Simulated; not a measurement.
# GaSb: a line through an energy map

Aim: follow the energy of GaSb (I-4m2, No. 119; 2 atoms in the cell) along one coordinate, lattice constant c, with the other held at lattice constant a (and b) = 5.145 Å.

Method: DFT PBE, scalar-relativistic, plane waves, PAW.

17 further runs of the same task are left out: 17 set aside as unsound or not needed.

## 1. The starting structure

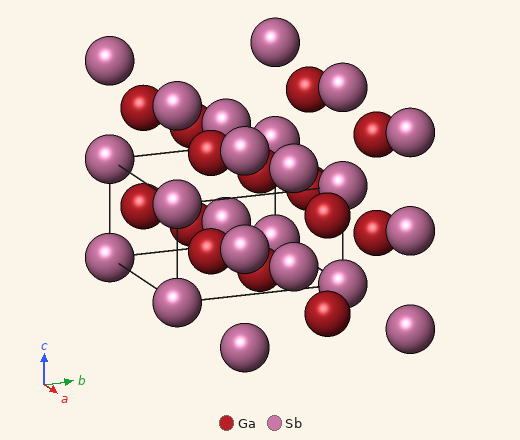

The starting structure, seen slightly off an axis (gallium red, antimony pink). 2×1×2 cells are drawn. Atoms on the faces are drawn again on the opposite ones. The cell drawn here is the conventional one.

Coordinates:

```cif
data_structure
_symmetry_space_group_name_H-M 'P 1'
_symmetry_Int_Tables_number 1
_cell_length_a 4.2191
_cell_length_b 4.2191
_cell_length_c 4.2191
_cell_angle_alpha 98.074
_cell_angle_beta 98.074
_cell_angle_gamma 135.981
_cell_volume 48.39
loop_
_atom_site_label
_atom_site_type_symbol
_atom_site_fract_x
_atom_site_fract_y
_atom_site_fract_z
_atom_site_occupancy
Ga1 Ga 0.25000 0.75000 0.50000 1
Sb1 Sb 0.00000 0.00000 0.00000 1
```

It goes back to an entry of the Materials Project, which need not be the stable form.

It is the result of an earlier relaxation at this level (volume 24.19 Å³/atom; gap on the mesh: none (metal)).

## 2. Plan of the line

The energy is mapped over the lattice constants a and c of the conventional cell.

- lattice constant a (and b): 7 values from 5.145 to 5.919 Å
- lattice constant c: 7 values from 2.783 to 3.542 Å

Nothing else is relaxed (symmetry fixes all fractional coordinates). Energies count from the relaxed crystal. Points are written as (first, second).

## 3. The run at (5.145 Å, 2.783 Å)

The input, input.yaml:

```yaml
crystal:
  lattice:
    - [-2.5723, 2.5723, 1.3914]
    - [2.5723, -2.5723, 1.3914]
    - [2.5723, 2.5723, -1.3914]
  atoms:
    - { symbol: Ga, position: [0.25, 0.75, 0.5] }
    - { symbol: Sb, position: [0.0, 0.0, 0.0] }
basis:
  ecutwfc: 420
kpoints:
  mp_grid: { grid: [16, 16, 16] }
hamiltonian:
  xc: pbe
  pseudopotentials: { kind: paw, paw: { folder: soft_1 } }
scf:
  occupations: { method: gaussian, width: 0.15 }
output:
  forces: true
  stress: true
  eigenvalues: true
```

Command:

```
> dft run input.yaml --threads 1 --pin off --max-ram 2048MiB --backend cpu --events-out ev --progress --plain --runs-dir out
```

The program printed:

```text
Warning: RAYON_NUM_THREADS=1 ignored (pool sized by the plan → 1); use --threads N
Engine: dft, x86_64-unknown-linux-gnu
Pseudopotentials: kind: paw
Pseudopotential: Ga, paw, valence charge 13, recommended cutoff 420 eV (normal), <dir>
Pseudopotential: Sb, paw, valence charge 15, recommended cutoff 420 eV (normal), <dir>
Functional definition: PBE
  parameter kappa = 0.804
  parameter beta = 0.06672455060314922
  exchange = pbe_x(kappa = kappa, mu = beta*pi^2/3)
  correlation = pbe_c(beta = beta)
Crystal: 2 atoms, lattice volume = 36.826 Å³
Basis set: ecut = 420 eV, 725 PW (Γ), exchange–correlation on 54×54×54 points (8 copies of the dense FFT grid, shifted against one another)
Bands: 18, of which v1, the nominal top of the filled ones, is band 14 counted from 1 (13 counted from 0)
Symmetry: 8 space group operations
Space group: I-4m2 (ITA 119), of the structure as read, at distance tolerance 3.3e-5 Å
k-points: 349 of 4096 (time reversal used)
Non-local potential: Ga, projectors of the file, l = 0: 2, l = 1: 2, l = 2: 3, l = 3: 1
Non-local potential: Sb, projectors of the file, l = 0: 2, l = 1: 2, l = 2: 2, l = 3: 1
PAW form: soft (Blöchl's): semilocal exchange-correlation on the pseudo side does not see the compensation charge
PAW one-centre angular grid: Ga, 590 points (default); XC on 64 Gauss nodes
PAW one-centre angular grid: Sb, 590 points (default); XC on 64 Gauss nodes
Initial density: superposition of atomic densities (chi_scale 0.1, normalization cell, long waves kept (reshape's long-wave potential 0.00 eV rms))
Initial wavefunctions: pseudopotential atomic-orbital guess
Functional: x = pbe(κ = 0.804, μ = 0.2195149727645171), c = pbe(β = 0.06672455060314922)
SCF iter   1: F=—  HF=-10266.831806 eV  |F-HF|=—  |Δ(HF+E_count)|=         —  Δρ=3.08e-2  dr2=2.96e-1  ethr=3.10e-3  ⟨swp⟩=5.9  Hψ=32072  notcnv=0
preconditioner: auto → Kerker (q_TF=auto, 2.607 Å⁻¹)  [metal: Δε(μ)=0.026 eV  Ē_g=22.039 eV  σ=0.150 eV  W_gap=0.10  n_scr=16 (ndim 8)  ℏωp=32.4 eV  f_vac=0.000  D(μ)=0.67/eV (n_scr^D=4)]
SCF iter   2: F=—  HF=-10266.797197 eV  |F-HF|=—  |Δ(HF+E_count)|=   3.46e-2  Δρ=1.91e-2  dr2=1.18e-1  ethr=1.06e-3  ⟨swp⟩=2.0  Hψ=10150  notcnv=0  defer=36
SCF iter   3: F=—  HF=-10266.775652 eV  |F-HF|=—  |Δ(HF+E_count)|=   2.15e-2  Δρ=2.27e-3  dr2=2.60e-3  ethr=4.22e-4  ⟨swp⟩=2.0  Hψ=8476  notcnv=0  defer=36
SCF iter   4: F=—  HF=-10266.775842 eV  |F-HF|=—  |Δ(HF+E_count)|=   1.90e-4  Δρ=1.61e-3  dr2=3.82e-4  ethr=9.28e-6  ⟨swp⟩=2.0  Hψ=9530  notcnv=0  defer=36
SCF iter   5: F=—  HF=-10266.775654 eV  |F-HF|=—  |Δ(HF+E_count)|=   1.88e-4  Δρ=4.09e-4  dr2=5.32e-5  ethr=1.36e-6  ⟨swp⟩=2.0  Hψ=9148  notcnv=0  defer=36
SCF iter   6: F=—  HF=-10266.775651 eV  |F-HF|=—  |Δ(HF+E_count)|=   3.05e-6  Δρ=1.27e-4  dr2=5.88e-6  ethr=1.90e-7  ⟨swp⟩=2.0  Hψ=9413  notcnv=0  defer=40
SCF iter   7: F=—  HF=-10266.775651 eV  |F-HF|=—  |Δ(HF+E_count)|=   5.31e-7  Δρ=3.71e-5  dr2=5.97e-7  ethr=2.10e-8  ⟨swp⟩=2.7  Hψ=10578  notcnv=0  defer=40
SCF iter   8: F=-10266.775651 eV  HF=-10266.775651 eV  |F-HF|=5.97e-9  |Δ(HF+E_count)|=   3.55e-8  Δρ=1.08e-5  dr2=2.72e-8  ethr=3.57e-10  ⟨swp⟩=6.6  Hψ=30090  notcnv=0
SCF 1 converged in 8 iterations: F = -10266.775651 eV  dr2 = 2.72e-8
SCF converged after 8 iterations
Free energy (F): -10266.775651 eV
Harris-Foulkes:  -10266.775651 eV  (|F-HF|=5.97e-9)
Internal energy: -10266.768416 eV  (E = F + TS)
E sigma→0 (E₀):  -10266.772034 eV
Entropy (-TS):   -0.007236 eV (-3.618 meV/atom)
Fermi energy:    14.697584 eV
--- Per-component energies (eV) ---
  E_band       = -82.374921
  E_kinetic    = 282.181099
  E_local      = -2416.350116  (includes V_loc(G=0)·N_el)
  E_nonlocal   = 295.900098
  E_hartree    = 1333.359946
  E_xc         = -165.966514
  E_vxc        = -151.832664  (∫ρ·V_xc dr)
  E_paw        = -6532.581352  (= ΣΔE_a)
  E_vpaw       = -758.991276  (= ΣTr[D̂ρ^β])
  E_aug_tail   = -0.000070  (compensation charges beyond the density's cutoff)
  E_ewald      = -3063.311506
  E_smearing   = -0.007236  (= −TS)
  E_closure    = -0.000000  (closes the sum)
  Σ components = -10266.775651   (vs F -10266.775651, Δ=0.00e0)
--- Forces (eV/Å), atoms counted from 1 ---
  atom   1  Ga    -0.00000000    -0.00000000     0.00000000
  atom   2  Sb    -0.00000000     0.00000000    -0.00000000
  max |Σ_I F_I| component: 5.81e-17 eV/Å
--- Stress (GPa, compression-positive) ---
       24.800925       0.000000       0.000000
        0.000000      24.800925       0.000000
        0.000000       0.000000      31.829117
  P = ⅓ Tr σ = 27.1437 GPa (271.437 kbar)
--- Band table (eV; the first three rows and the last of 349) ---
  k-point 0: bands = ["-15.0211", "-14.7040", "-14.7013", "-14.6651", "-14.6651", "-0.7933", "-0.6037", "-0.5946", "-0.4779", "-0.4779", "0.3297", "11.6394", "11.6394", "11.7629", "17.2187", "22.7150", "22.7150", "22.7764"]
  k-point 1: bands = ["-15.0211", "-14.7042", "-14.7006", "-14.6652", "-14.6649", "-0.7908", "-0.6029", "-0.5971", "-0.4782", "-0.4772", "0.3704", "10.6007", "11.6927", "12.6909", "17.4508", "22.1064", "22.4303", "22.8623"]
  k-point 2: bands = ["-15.0211", "-14.7048", "-14.6985", "-14.6653", "-14.6642", "-0.7844", "-0.6039", "-0.6006", "-0.4788", "-0.4753", "0.4929", "9.4716", "11.8518", "13.4955", "18.1385", "21.1273", "21.7415", "22.7067"]
  k-point 348: bands = ["-15.0210", "-14.7234", "-14.6635", "-14.6591", "-14.6591", "-0.8453", "-0.7614", "-0.5327", "-0.4670", "-0.4670", "4.1280", "7.5772", "7.7598", "7.7598", "20.3471", "21.6922", "27.1064", "27.1064"]
```

Run time: 11 s. Hardware: 1 thread of Intel Xeon 6975P-C (Granite Rapids), shared host; peak memory 0.57 GiB.

That is 384 meV/atom from the zero.

## 4. The run at (5.145 Å, 2.909 Å)

input.yaml: that of step 3 with these lines changed.

```diff
@@ -2,5 +2,5 @@
   lattice:
-    - [-2.5723, 2.5723, 1.3914]
-    - [2.5723, -2.5723, 1.3914]
-    - [2.5723, 2.5723, -1.3914]
+    - [-2.5723, 2.5723, 1.45465]
+    - [2.5723, -2.5723, 1.45465]
+    - [2.5723, 2.5723, -1.45465]
   atoms:
```

Command:

```
> dft run input.yaml --threads 1 --pin off --max-ram 2048MiB --backend cpu --events-out ev --progress --plain --runs-dir out
```

The program printed:

```text
Warning: RAYON_NUM_THREADS=1 ignored (pool sized by the plan → 1); use --threads N
[... 9 set-up lines as earlier in the session ...]
Crystal: 2 atoms, lattice volume = 38.500 Å³
Basis set: ecut = 420 eV, 757 PW (Γ), exchange–correlation on 54×54×54 points (8 copies of the dense FFT grid, shifted against one another)
Bands: 18, of which v1, the nominal top of the filled ones, is band 14 counted from 1 (13 counted from 0)
[... 1 set-up line as earlier in the session ...]
Space group: I-4m2 (ITA 119), of the structure as read, at distance tolerance 3.4e-5 Å
k-points: 349 of 4096 (time reversal used)
[... 8 set-up lines as earlier in the session ...]
SCF iter   1: F=—  HF=-10267.099818 eV  |F-HF|=—  |Δ(HF+E_count)|=         —  Δρ=3.00e-2  dr2=2.80e-1  ethr=3.10e-3  ⟨swp⟩=5.9  Hψ=31909  notcnv=0
preconditioner: auto → Kerker (q_TF=auto, 2.587 Å⁻¹)  [metal: Δε(μ)=0.003 eV  Ē_g=21.804 eV  σ=0.150 eV  W_gap=0.01  n_scr=16 (ndim 8)  ℏωp=31.7 eV  f_vac=0.000  D(μ)=0.67/eV (n_scr^D=4)]
SCF iter   2: F=—  HF=-10267.064925 eV  |F-HF|=—  |Δ(HF+E_count)|=   3.49e-2  Δρ=1.84e-2  dr2=1.11e-1  ethr=1.00e-3  ⟨swp⟩=2.0  Hψ=10062  notcnv=0  defer=29
SCF iter   3: F=—  HF=-10267.044371 eV  |F-HF|=—  |Δ(HF+E_count)|=   2.06e-2  Δρ=2.27e-3  dr2=2.27e-3  ethr=3.97e-4  ⟨swp⟩=2.5  Hψ=10538  notcnv=0  defer=29
SCF iter   4: F=—  HF=-10267.044557 eV  |F-HF|=—  |Δ(HF+E_count)|=   1.86e-4  Δρ=1.87e-3  dr2=5.67e-4  ethr=8.12e-6  ⟨swp⟩=2.0  Hψ=9405  notcnv=0  defer=29
SCF iter   5: F=—  HF=-10267.044030 eV  |F-HF|=—  |Δ(HF+E_count)|=   5.27e-4  Δρ=5.07e-4  dr2=5.62e-5  ethr=2.02e-6  ⟨swp⟩=2.0  Hψ=9090  notcnv=0  defer=29
SCF iter   6: F=—  HF=-10267.044039 eV  |F-HF|=—  |Δ(HF+E_count)|=   9.40e-6  Δρ=1.21e-4  dr2=3.54e-6  ethr=2.01e-7  ⟨swp⟩=2.1  Hψ=10546  notcnv=0  defer=42
SCF iter   7: F=—  HF=-10267.044040 eV  |F-HF|=—  |Δ(HF+E_count)|=   7.80e-7  Δρ=3.59e-5  dr2=4.78e-7  ethr=1.26e-8  ⟨swp⟩=2.0  Hψ=11103  notcnv=0  defer=42
SCF iter   8: F=-10267.044040 eV  HF=-10267.044040 eV  |F-HF|=3.55e-8  |Δ(HF+E_count)|=   3.52e-8  Δρ=1.14e-5  dr2=6.87e-8  ethr=3.57e-10  ⟨swp⟩=7.2  Hψ=31907  notcnv=0
SCF 1 converged in 8 iterations: F = -10267.044040 eV  dr2 = 6.87e-8
SCF converged after 8 iterations
Free energy (F): -10267.044040 eV
Harris-Foulkes:  -10267.044040 eV  (|F-HF|=3.55e-8)
Internal energy: -10267.036903 eV  (E = F + TS)
E sigma→0 (E₀):  -10267.040471 eV
Entropy (-TS):   -0.007137 eV (-3.569 meV/atom)
Fermi energy:    13.831835 eV
--- Per-component energies (eV) ---
  E_band       = -102.673301
  E_kinetic    = 280.364799
  E_local      = -2486.290439  (includes V_loc(G=0)·N_el)
  E_nonlocal   = 295.469263
  E_hartree    = 1358.585923
  E_xc         = -165.196936
  E_vxc        = -150.791434  (∫ρ·V_xc dr)
  E_paw        = -6532.324563  (= ΣΔE_a)
  E_vpaw       = -758.584774  (= ΣTr[D̂ρ^β])
  E_aug_tail   = -0.000086  (compensation charges beyond the density's cutoff)
  E_ewald      = -3017.644863
  E_smearing   = -0.007137  (= −TS)
  E_closure    = 0.000000  (closes the sum)
  Σ components = -10267.044040   (vs F -10267.044040, Δ=0.00e0)
--- Forces (eV/Å), atoms counted from 1 ---
  atom   1  Ga     0.00000000    -0.00000000     0.00000000
  atom   2  Sb    -0.00000000     0.00000000     0.00000000
  max |Σ_I F_I| component: 1.04e-16 eV/Å
--- Stress (GPa, compression-positive) ---
       20.317154       0.000000       0.000000
        0.000000      20.317154       0.000000
        0.000000       0.000000      20.102139
  P = ⅓ Tr σ = 20.2455 GPa (202.455 kbar)
--- Band table (eV; the first three rows and the last of 349) ---
  k-point 0: bands = ["-15.6557", "-15.4423", "-15.4386", "-15.4220", "-15.4220", "-1.5108", "-1.3715", "-1.3666", "-1.2828", "-1.2828", "-0.0396", "11.2051", "11.2051", "11.3551", "16.6976", "20.7212", "22.0860", "22.0860"]
  k-point 1: bands = ["-15.6557", "-15.4425", "-15.4380", "-15.4221", "-15.4218", "-1.5089", "-1.3707", "-1.3688", "-1.2829", "-1.2819", "0.0016", "10.1794", "11.2573", "12.2682", "16.9315", "20.5783", "21.6940", "21.8321"]
  k-point 2: bands = ["-15.6557", "-15.4430", "-15.4361", "-15.4222", "-15.4211", "-1.5039", "-1.3748", "-1.3686", "-1.2834", "-1.2798", "0.1253", "9.0509", "11.4129", "13.0665", "17.6246", "20.0901", "21.0837", "21.1946"]
  k-point 348: bands = ["-15.6560", "-15.4597", "-15.4156", "-15.4156", "-15.4047", "-1.5794", "-1.4841", "-1.3076", "-1.2707", "-1.2707", "3.7493", "7.1090", "7.3258", "7.3258", "18.3313", "19.6699", "26.5609", "26.5609"]
```

Run time: 12 s. Hardware: 1 thread of Intel Xeon 6975P-C (Granite Rapids), shared host; peak memory 0.58 GiB.

Energy on the map's scale: 250 meV/atom.

## 5. Point (5.145 Å, 3.036 Å)

input.yaml: that of step 4 with these lines changed.

```diff
@@ -2,5 +2,5 @@
   lattice:
-    - [-2.5723, 2.5723, 1.45465]
-    - [2.5723, -2.5723, 1.45465]
-    - [2.5723, 2.5723, -1.45465]
+    - [-2.5723, 2.5723, 1.5179]
+    - [2.5723, -2.5723, 1.5179]
+    - [2.5723, 2.5723, -1.5179]
   atoms:
```

Command:

```
> dft run input.yaml --threads 1 --pin off --max-ram 2048MiB --backend cpu --events-out ev --progress --plain --runs-dir out
```

The program printed:

```text
Warning: RAYON_NUM_THREADS=1 ignored (pool sized by the plan → 1); use --threads N
[... 9 set-up lines as earlier in the session ...]
Crystal: 2 atoms, lattice volume = 40.174 Å³
Basis set: ecut = 420 eV, 781 PW (Γ), exchange–correlation on 54×54×54 points (8 copies of the dense FFT grid, shifted against one another)
Bands: 18, of which v1, the nominal top of the filled ones, is band 14 counted from 1 (13 counted from 0)
[... 2 set-up lines as earlier in the session ...]
k-points: 349 of 4096 (time reversal used)
[... 8 set-up lines as earlier in the session ...]
SCF iter   1: F=—  HF=-10267.265025 eV  |F-HF|=—  |Δ(HF+E_count)|=         —  Δρ=2.94e-2  dr2=2.76e-1  ethr=3.10e-3  ⟨swp⟩=6.0  Hψ=31755  notcnv=0
preconditioner: auto → Kerker (q_TF=auto, 2.569 Å⁻¹)  [metal: Δε(μ)=0.026 eV  Ē_g=21.608 eV  σ=0.150 eV  W_gap=0.10  n_scr=16 (ndim 8)  ℏωp=31.0 eV  f_vac=0.000  D(μ)=0.62/eV (n_scr^D=0)]
SCF iter   2: F=—  HF=-10267.228741 eV  |F-HF|=—  |Δ(HF+E_count)|=   3.63e-2  Δρ=1.78e-2  dr2=1.07e-1  ethr=9.86e-4  ⟨swp⟩=2.0  Hψ=10037  notcnv=0  defer=26
SCF iter   3: F=—  HF=-10267.208400 eV  |F-HF|=—  |Δ(HF+E_count)|=   2.03e-2  Δρ=2.60e-3  dr2=2.97e-3  ethr=3.82e-4  ⟨swp⟩=2.6  Hψ=10606  notcnv=0  defer=26
SCF iter   4: F=—  HF=-10267.207960 eV  |F-HF|=—  |Δ(HF+E_count)|=   4.41e-4  Δρ=1.70e-3  dr2=4.98e-4  ethr=1.06e-5  ⟨swp⟩=2.0  Hψ=9382  notcnv=0  defer=26
SCF iter   5: F=—  HF=-10267.207641 eV  |F-HF|=—  |Δ(HF+E_count)|=   3.19e-4  Δρ=5.78e-4  dr2=7.30e-5  ethr=1.78e-6  ⟨swp⟩=2.1  Hψ=8495  notcnv=0  defer=27
SCF iter   6: F=—  HF=-10267.207664 eV  |F-HF|=—  |Δ(HF+E_count)|=   2.30e-5  Δρ=1.06e-4  dr2=4.24e-6  ethr=2.61e-7  ⟨swp⟩=2.5  Hψ=9473  notcnv=0  defer=48
SCF iter   7: F=—  HF=-10267.207665 eV  |F-HF|=—  |Δ(HF+E_count)|=   8.62e-7  Δρ=2.72e-5  dr2=3.71e-7  ethr=1.52e-8  ⟨swp⟩=2.2  Hψ=9422  notcnv=0  defer=48
SCF iter   8: F=-10267.207665 eV  HF=-10267.207665 eV  |F-HF|=1.80e-9  |Δ(HF+E_count)|=   2.54e-8  Δρ=6.42e-6  dr2=1.14e-8  ethr=3.57e-10  ⟨swp⟩=6.7  Hψ=30718  notcnv=0
SCF 1 converged in 8 iterations: F = -10267.207665 eV  dr2 = 1.14e-8
SCF converged after 8 iterations
Free energy (F): -10267.207665 eV
Harris-Foulkes:  -10267.207665 eV  (|F-HF|=1.80e-9)
Internal energy: -10267.200115 eV  (E = F + TS)
E sigma→0 (E₀):  -10267.203890 eV
Entropy (-TS):   -0.007549 eV (-3.775 meV/atom)
Fermi energy:    13.062333 eV
--- Per-component energies (eV) ---
  E_band       = -121.551498
  E_kinetic    = 278.881829
  E_local      = -2556.637303  (includes V_loc(G=0)·N_el)
  E_nonlocal   = 295.059689
  E_hartree    = 1384.557271
  E_xc         = -164.565460
  E_vxc        = -149.927122  (∫ρ·V_xc dr)
  E_paw        = -6531.991761  (= ΣΔE_a)
  E_vpaw       = -758.040668  (= ΣTr[D̂ρ^β])
  E_aug_tail   = -0.000091  (compensation charges beyond the density's cutoff)
  E_ewald      = -2972.504289
  E_smearing   = -0.007549  (= −TS)
  E_closure    = -0.000000  (closes the sum)
  Σ components = -10267.207665   (vs F -10267.207665, Δ=0.00e0)
--- Forces (eV/Å), atoms counted from 1 ---
  atom   1  Ga    -0.00000000     0.00000000    -0.00000000
  atom   2  Sb    -0.00000000     0.00000000     0.00000000
  max |Σ_I F_I| component: 5.98e-17 eV/Å
--- Stress (GPa, compression-positive) ---
       16.967628       0.000000       0.000000
        0.000000      16.967628       0.000000
        0.000000       0.000000      11.724496
  P = ⅓ Tr σ = 15.2199 GPa (152.199 kbar)
--- Band table (eV; the first three rows and the last of 349) ---
  k-point 0: bands = ["-16.2832", "-16.1354", "-16.1308", "-16.1293", "-16.1293", "-2.1813", "-2.0736", "-2.0728", "-2.0150", "-2.0150", "-0.3945", "10.7858", "10.7858", "10.9568", "16.2220", "18.9146", "21.3138", "21.3305"]
  k-point 1: bands = ["-16.2833", "-16.1356", "-16.1303", "-16.1293", "-16.1290", "-2.1798", "-2.0747", "-2.0729", "-2.0151", "-2.0141", "-0.3531", "9.7721", "10.8365", "11.8573", "16.4558", "18.8130", "20.7425", "21.1250"]
  k-point 2: bands = ["-16.2833", "-16.1361", "-16.1295", "-16.1286", "-16.1283", "-2.1757", "-2.0801", "-2.0710", "-2.0156", "-2.0116", "-0.2287", "8.6464", "10.9876", "12.6511", "17.1483", "18.5181", "20.0510", "20.5781"]
  k-point 348: bands = ["-16.2840", "-16.1510", "-16.1226", "-16.1226", "-16.1005", "-2.2569", "-2.1593", "-2.0161", "-2.0019", "-2.0019", "3.3726", "6.6686", "6.9209", "6.9209", "16.5689", "17.9112", "25.8392", "25.8392"]
```

Wall time 12 s (1 thread of Intel Xeon 6975P-C (Granite Rapids), shared host); peak memory 0.59 GiB.

On the map this point reads 168 meV/atom.

## 6. The run at (5.145 Å, 3.289 Å)

input.yaml: that of step 5 with these lines changed.

```diff
@@ -2,5 +2,5 @@
   lattice:
-    - [-2.5723, 2.5723, 1.5179]
-    - [2.5723, -2.5723, 1.5179]
-    - [2.5723, 2.5723, -1.5179]
+    - [-2.5723, 2.5723, 1.6444]
+    - [2.5723, -2.5723, 1.6444]
+    - [2.5723, 2.5723, -1.6444]
   atoms:
```

Command:

```
> dft run input.yaml --threads 1 --pin off --max-ram 2048MiB --backend cpu --events-out ev --progress --plain --runs-dir out
```

The program printed:

```text
[... 33 lines left out ...]
SCF 1 converged in 8 iterations: F = -10267.351365 eV  dr2 = 1.20e-8
SCF converged after 8 iterations
Free energy (F): -10267.351365 eV
Harris-Foulkes:  -10267.351365 eV  (|F-HF|=4.42e-10)
Internal energy: -10267.342142 eV  (E = F + TS)
E sigma→0 (E₀):  -10267.346753 eV
Entropy (-TS):   -0.009223 eV (-4.612 meV/atom)
Fermi energy:    11.702671 eV
--- Per-component energies (eV) ---
  E_band       = -155.608744
  E_kinetic    = 276.633715
  E_local      = -2696.382833  (includes V_loc(G=0)·N_el)
  E_nonlocal   = 294.540679
  E_hartree    = 1437.737817
  E_xc         = -163.512369
  E_vxc        = -148.485785  (∫ρ·V_xc dr)
  E_paw        = -6531.588954  (= ΣΔE_a)
  E_vpaw       = -757.386639  (= ΣTr[D̂ρ^β])
  E_aug_tail   = -0.000071  (compensation charges beyond the density's cutoff)
  E_ewald      = -2884.770125
  E_smearing   = -0.009223  (= −TS)
  E_closure    = -0.000000  (closes the sum)
  Σ components = -10267.351365   (vs F -10267.351365, Δ=0.00e0)
--- Forces (eV/Å), atoms counted from 1 ---
  atom   1  Ga    -0.00000000    -0.00000000    -0.00000000
  atom   2  Sb    -0.00000000     0.00000000     0.00000000
  max |Σ_I F_I| component: 5.98e-17 eV/Å
--- Stress (GPa, compression-positive) ---
       11.046661       0.000000       0.000000
        0.000000      11.046661       0.000000
        0.000000       0.000000       3.550922
  P = ⅓ Tr σ = 8.5481 GPa (85.481 kbar)
--- Band table (eV; the first three rows and the last of 349) ---
  k-point 0: bands = ["-17.4459", "-17.3800", "-17.3800", "-17.3744", "-17.3679", "-3.4246", "-3.3560", "-3.3500", "-3.3353", "-3.3353", "-1.0637", "9.9830", "9.9830", "10.1503", "15.3830", "15.9524", "18.3474", "19.4391"]
  k-point 1: bands = ["-17.4459", "-17.3801", "-17.3798", "-17.3745", "-17.3674", "-3.4236", "-3.3577", "-3.3496", "-3.3354", "-3.3341", "-1.0220", "8.9792", "10.0293", "11.0436", "15.6103", "15.8672", "18.1147", "19.3057"]
  k-point 2: bands = ["-17.4459", "-17.3803", "-17.3790", "-17.3749", "-17.3661", "-3.4209", "-3.3621", "-3.3483", "-3.3357", "-3.3311", "-0.8972", "7.8658", "10.1671", "11.8326", "15.6350", "16.2818", "17.6674", "18.9513"]
  k-point 348: bands = ["-17.4474", "-17.3869", "-17.3731", "-17.3731", "-17.3438", "-3.4978", "-3.4113", "-3.3208", "-3.3208", "-3.3039", "2.6242", "5.8227", "6.1865", "6.1865", "13.6940", "15.0434", "23.8665", "23.8665"]
```

It took 12 s on 1 thread of Intel Xeon 6975P-C (Granite Rapids), shared host; peak memory 0.61 GiB.

That is 96 meV/atom from the zero.

[end of part 1 of 2]
